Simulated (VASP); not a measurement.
# MnH$_{2}$O$_{2}$: 7 runs along one coordinate

System: MnH$_{2}$O$_{2}$ (5 atoms in the cell).
Method: Kohn-Sham DFT of a periodic cell, PBEsol, VASP PAW PBE potentials, recommended, spin-polarised (VASP 6.6.1).

The 7 runs differ only in the geometry, by an even scaling of the cell at fixed fractional positions. The structure derives from an entry of the Crystallography Open Database.

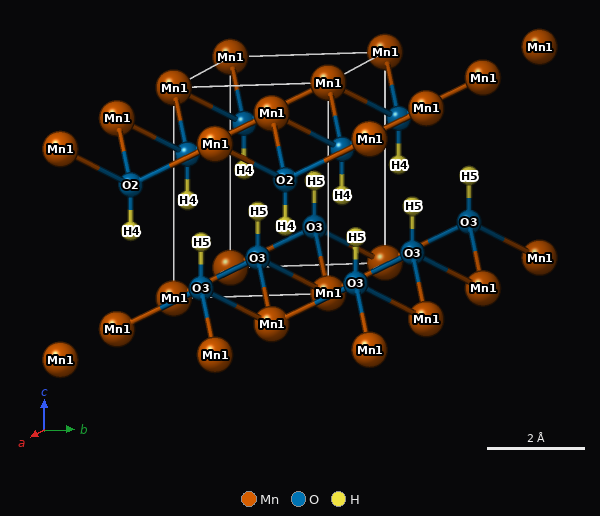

Figure 1. The structure of run 4 (ball-and-stick view of the cell of the calculation, repeated 3 × 2 × 1, seen slightly off an axis; atoms are numbered from 1 in the order of the input). An atom can appear more than once, as a periodic image.

**INCAR of run 4**
```
ALGO = Normal ; EDIFF = 1E-7
ENCUT = 520 ; GGA = PS
ISIF = 2 ; ISMEAR = -1
ISPIN = 2 ; KPAR = 2
LASPH = T ; LCHARG = F
LMAXMIX = 4 ; LORBIT = 11
LREAL = F ; LWAVE = F
MAGMOM = 4 0 0 0 0 ; NBANDS = 26
NELM = 100 ; PREC = Accurate
SIGMA = 0.05
```

**KPOINTS of run 4**
```
k-points
0
Gamma
  9 9 6
```

**POSCAR of run 4**
```
MnH2O2
1.0
    3.2500000000      0.0000000000      0.0000000000
   -1.6250000000      2.8145825623      0.0000000000
    0.0000000000      0.0000000000      4.4800000000
Mn O H
1 2 2
Direct
    0.0000000000      0.0000000000      0.0000000000
    0.6666666667      0.3333333333      0.7740000000
    0.3333333333      0.6666666667      0.2260000000
    0.6666666667      0.3333333333      0.5540000000
    0.3333333333      0.6666666667      0.4460000000
```

Command:
```bash
cat potpaw_PBE.64/Mn_pv/POTCAR potpaw_PBE.64/O/POTCAR potpaw_PBE.64/H/POTCAR > POTCAR
mpirun -np 2 vasp_std > vasp.out
```

Run 2 differs from it as follows:
```diff
-    3.2500000000      0.0000000000      0.0000000000
-   -1.6250000000      2.8145825623      0.0000000000
-    0.0000000000      0.0000000000      4.4800000000
+    3.2060756966      0.0000000000      0.0000000000
+   -1.6030378483      2.7765429997      0.0000000000
+    0.0000000000      0.0000000000      4.4194520372
```

**Results, with one run withheld**

```csv
run,volume per atom (Å³),"free energy per atom, from the lowest run given (meV)",pressure (GPa)
1,7.704,45.28,17.70
2,7.868,?,?
3,8.032,16.60,9.89
4,8.196,7.88,6.53
5,8.360,2.44,3.49
6,8.524,0.00,0.73
7,8.688,0.24,−1.76
```

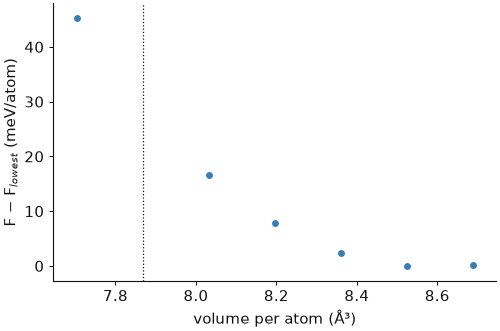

Figure 2. Free energy per atom of the runs given; the dotted line marks run 2.

What should run 2 give?

A cubic polynomial in V^(−2/3) (the Birch–Murnaghan form), fitted to the 6 runs given, misses them by at most 0.01 meV per atom. With x = V^(−2/3) − 0.24512 Å⁻², it reads F = 6.1098 + 1891.4 x + 1.4145e+05 x² + 16860 x³ (meV per atom). At run 2 it gives 28.94 meV per atom, and the run itself gives 28.94. The slope of the fit gives a pressure −dF/dV of 13.95 GPa there, and the run prints 13.60 GPa. The two needn't agree exactly: the fit is approximate, and the printed stress is taken on a finite basis. The fit has its minimum at 8.590 Å³ per atom, where V d²F/dV² gives 133 GPa. Cell shape and fractional positions are held, so this is the stiffness under even scaling; the relaxed bulk modulus wasn't computed and can be far lower in a crystal of layers, chains or molecules like this one.

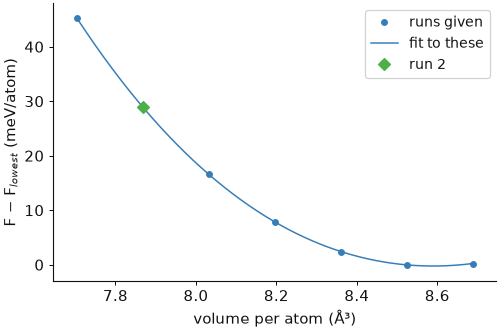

Figure 3. The fit and the withheld run.

**OSZICAR and lines of OUTCAR (run 2)**
```
N       E                     dE             d eps       ncg     rms          rms(c)
DAV:   1     0.250044495500E+03    0.25004E+03   -0.14308E+04  6456   0.113E+03
DAV:   2    -0.191865722088E+02   -0.26923E+03   -0.25112E+03  7090   0.342E+02
DAV:   3    -0.352918298427E+02   -0.16105E+02   -0.15892E+02  7338   0.910E+01
DAV:   4    -0.354543354206E+02   -0.16251E+00   -0.16238E+00  7036   0.952E+00
DAV:   5    -0.354559513308E+02   -0.16159E-02   -0.16158E-02  7162   0.939E-01    0.185E+01
DAV:   6    -0.322453861206E+02    0.32106E+01   -0.13645E+01  7932   0.344E+01    0.172E+01
DAV:   7    -0.320322271838E+02    0.21316E+00   -0.15620E+00  6858   0.143E+01    0.108E+01
DAV:   8    -0.320139173762E+02    0.18310E-01   -0.15177E-01  7390   0.317E+00    0.568E+00
DAV:   9    -0.319952716939E+02    0.18646E-01   -0.24935E-02  7058   0.142E+00    0.789E-01
DAV:  10    -0.319972662391E+02   -0.19945E-02   -0.10196E-02  6900   0.911E-01    0.259E-01
DAV:  11    -0.319975580241E+02   -0.29179E-03   -0.66995E-04  6886   0.223E-01    0.778E-02
DAV:  12    -0.319976557150E+02   -0.97691E-04   -0.82584E-05  6976   0.774E-02    0.450E-02
DAV:  13    -0.319976728233E+02   -0.17108E-04   -0.21507E-05  6838   0.338E-02    0.184E-02
DAV:  14    -0.319976741306E+02   -0.13073E-05   -0.22040E-06  7070   0.100E-02    0.468E-03
DAV:  15    -0.319976744566E+02   -0.32598E-06   -0.19965E-07  6698   0.283E-03    0.181E-03
DAV:  16    -0.319976744156E+02    0.41009E-07   -0.92530E-08  5612   0.200E-03
   1 F= -.31997674E+02 E0= -.31997465E+02  d E =-.418536E-03  mag=     5.0000
[... from OUTCAR:]
  free energy    TOTEN  =       -31.99767442 eV
  energy without entropy =      -31.99725588  energy(sigma->0) =      -31.99746515
 E-fermi :   5.8093     XC(G=0): -10.9708     alpha+bet :-10.4482
  free  energy   TOTEN  =       -31.9976744156 eV
  energy  without entropy=      -31.9972558800  energy(sigma->0) =      -31.99746515
```

Wall times with 5 atoms in the input: PBEsol equation of state (6 runs), 23 to 38 s each; PBEsol single point, 25 s. They ran on 2 MPI ranks of Intel Xeon 6975P-C (Granite Rapids). The times give a sense of scale, and aren't a controlled comparison. The hosts were shared with other jobs, which can slow a run.
